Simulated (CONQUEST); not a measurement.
**Al: single-point calculation at one volume of an equation of state**

The run: single-point calculation at one volume of an equation of state of Al (Fm-3m, 2 atoms in the cell). Method and program: Kohn-Sham DFT of a periodic cell, PBEsol, PseudoDojo NC PBEsol, no spin polarisation (CONQUEST 1.3).

The structure derives from an entry of the Crystallography Open Database. It belongs to a series of runs on one base structure; here: volume scaled by 1.04.

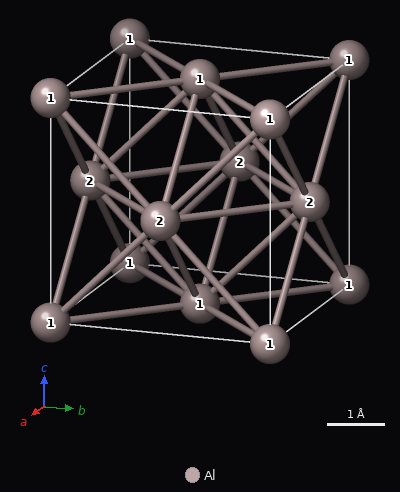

**Figure 1.** The structure as given in the input (ball-and-stick view of the cell 2 times as large as that of the calculation, set on its symmetry axes, seen slightly off an axis; atoms are numbered from 1 in the order of the input). Near neighbours in the crystal (not all of them lie inside the picture): Al has 12 Al at 2.90 Å.

## The input
```
IO.Title Al
IO.Coordinates coords.dat
IO.FractionalAtomicCoords T
IO.Iprint 2
IO.Iprint_init 1
General.NumberOfSpecies 1
General.PseudopotentialType hamann
AtomMove.TypeOfRun static
AtomMove.FullStress T
Grid.PointsAlongX 32
Grid.PointsAlongY 32
Grid.PointsAlongZ 40
DM.SolutionMethod diagon
Diag.MPMesh T
Diag.GammaCentred T
Diag.MPMeshX 9
Diag.MPMeshY 9
Diag.MPMeshZ 7
Diag.kT 0.00183747
minE.SCTolerance 1e-6
SC.MaxIters 100
IO.AtomChargeOutput T
%block ChemicalSpeciesLabel
1 26.980 Al
%endblock
```

Machine: 1 thread of Intel Xeon (Granite Rapids), 192 GiB of memory available, shared host.

Run as:
```bash
Conquest
```

## Output
```
Simulation cell dimensions:     5.4825 a0 x     5.4825 a0 x     7.7534 a0

      Atomic coordinates (a0)
         Atom         X         Y         Z  Species
            1    0.0000    0.0000    0.0000        1
            2    2.7412    2.7412    3.8767        1

         Monkhorst-Pack mesh:   9 x   9 x   7 gamma-centred
        This calculation includes non-local pseudopotentials,
         with a maximum core radius of      8.23709393

    Job title: Al
    Job to be run: static calculation

    Ground state search:
      Support functions represented with PAO basis
      1:1 PAO to SF mapping
      Non-spin-polarised electrons
      Solving for the K matrix using diagonalisation
      Using Fermi-Dirac smearing

    Integration grid size:     32 x   32 x   40

    Integration grid spacing:  0.171 a0 x 0.171 a0 x 0.194 a0

    Number of species:  1
    --------------------------------------------------------
    |   #  mass (au)  Charge (e)  SF Rad (a0)  NSF  Label  |
    --------------------------------------------------------
    |   1     26.980       3.000        8.529   13  Al     |
    --------------------------------------------------------
          SCF tolerance:                 0.00000100
          SCF iterations:               100

    LibXC version:  6. 2. 2
    Using the GGA functional Perdew, Burke & Ernzerhof SOL
    Using the GGA functional Perdew, Burke & Ernzerhof SOL

           radial cut-off to be used is taken to be max PAO cut-off radius for this species:    8.237094

           greatest ang. mom. for making density from PAOs:  2
    Minimum blocs/proc is      640. Maximum blocs/proc is      640
    set_atom_dens: In set_atomic_density, electrons :       6.000000000000
 matrix_size & matrix_size_padH =           26          26

    Screened ion int: energy:      -2.434910998244 Ha

    new_SC_potl: Starting.  Tolerance:  0.10000E-05

    PulayMixSC: Starting Pulay mixing, A_up =  0.500 A_dn =  0.500
    PulayMixSC: Spin non-polarised calculation.
          Harris-Foulkes Energy            :        -4.630306095683720 Ha
          GroundState Energy (E-(1/2)TS)   :        -4.630398417212874 Ha
          Free Energy (E-TS)               :        -4.630490738742027 Ha
          DFT Total Energy                 :        -4.629233240156310 Ha
          Total number of electrons        :         6.000000000000076
    PulayMixSC: Pulay iteration     1 residual:              0.43904E-02
          Harris-Foulkes Energy            :        -4.629515844163788 Ha
          GroundState Energy (E-(1/2)TS)   :        -4.629610359018185 Ha
          Free Energy (E-TS)               :        -4.629704873872581 Ha
          DFT Total Energy                 :        -4.629259646949388 Ha
          Total number of electrons        :         6.000028241608390
    PulayMixSC: Pulay iteration     2 residual:              0.21371E-02
          Harris-Foulkes Energy            :        -4.629264448885969 Ha
          GroundState Energy (E-(1/2)TS)   :        -4.629361136306732 Ha
          Free Energy (E-TS)               :        -4.629457823727494 Ha
          DFT Total Energy                 :        -4.629264371654131 Ha
          Total number of electrons        :         6.000055502238849
    PulayMixSC: Pulay iteration     3 residual:              0.51085E-04
          Harris-Foulkes Energy            :        -4.629264626367376 Ha
          GroundState Energy (E-(1/2)TS)   :        -4.629361306356752 Ha
          Free Energy (E-TS)               :        -4.629457986346129 Ha
          DFT Total Energy                 :        -4.629264626063801 Ha
          Total number of electrons        :         6.000054272166474
    PulayMixSC: Pulay iteration     4 residual:              0.29116E-05
          Harris-Foulkes Energy            :        -4.629264240414191 Ha
          GroundState Energy (E-(1/2)TS)   :        -4.629360923115132 Ha
          Free Energy (E-TS)               :        -4.629457605816074 Ha
          DFT Total Energy                 :        -4.629264240410905 Ha
          Total number of electrons        :         6.000054882544264
    PulayMixSC: Pulay iteration     5 residual:              0.32613E-06
    PulayMixSC: Reached SCF tolerance of  0.32613E-06 after      5 iterations
      | Number of electrons      =         6.000055
      |* band energy as 2Tr[K.H] =        -2.198484940769021 Ha
      |  screened ion-ion energy =        -2.434910998243759 Ha
      |  Ha correction           =         0.001769396764807 Ha
      |  XC correction           =         0.002362617221942 Ha
      | GS Energy as E-(1/2)TS   =        -4.629360923115132 Ha
      | Free Energy as E-TS      =        -4.629457605816074 Ha
      |* Harris-Foulkes energy   =        -4.629264240414191 Ha
      |* DFT total energy        =        -4.629264240410905 Ha
      |  estimated accuracy      =        -0.000000000003286 Ha

    force: Forces on atoms (Ha/a0)
    force:  Atom   X              Y              Z
    force:     1   0.0000000000   0.0000000000  -0.0000000000
    force:     2  -0.0000000000   0.0000000000  -0.0000000000

    force: Maximum force :        0.00000000(Ha/a0) on atom         1 in y direction
    force: Force Residual:        0.00000000 Ha/a0
    force: Total stress:          3.48656192     0.00000000     0.00000000 GPa
                             0.00000000     3.48656192     0.00000000
                             0.00000000     0.00000000     4.52543817
    force: Average pressure:     -3.83285400 GPa

    force: Finished force
    get_E_and_F: Change in energy during last step of electronic optimisation:  0.38595E-06

    BIBLIOGRAPHY: Please consider citing the following references in the conquest.bib file

    CONQUEST:         Bowler2002pt, Miyazaki2004, Nakata2020
    Basis:            Bowler2019
    DM:               Bowler:2006xr
    Pseudopotentials: Hamann2013, Bowler2019
    XC references from LibXC:
```

## File coords.dat
```
    5.4824521410     0.0000000000     0.0000000000
    0.0000000000     5.4824521410     0.0000000000
    0.0000000000     0.0000000000     7.7533581733
2
  0.0000000000   0.0000000000   0.0000000000 1 T T T
  0.5000000000   0.5000000000   0.5000000000 1 T T T
```

## Results in brief

```csv
quantity,value
outcome,converged
space group (tolerance 0.01 Å),Fm-3m (225)
electrons treated,6
free energy,−125.9740 eV
Fermi energy,−5.658 eV
gap on the k-point mesh,none (metallic)
pressure,−3.83 GPa
largest force (length of the vector),under 0.001 eV/Å
wall time,26 s
peak memory,0.47 GiB
```
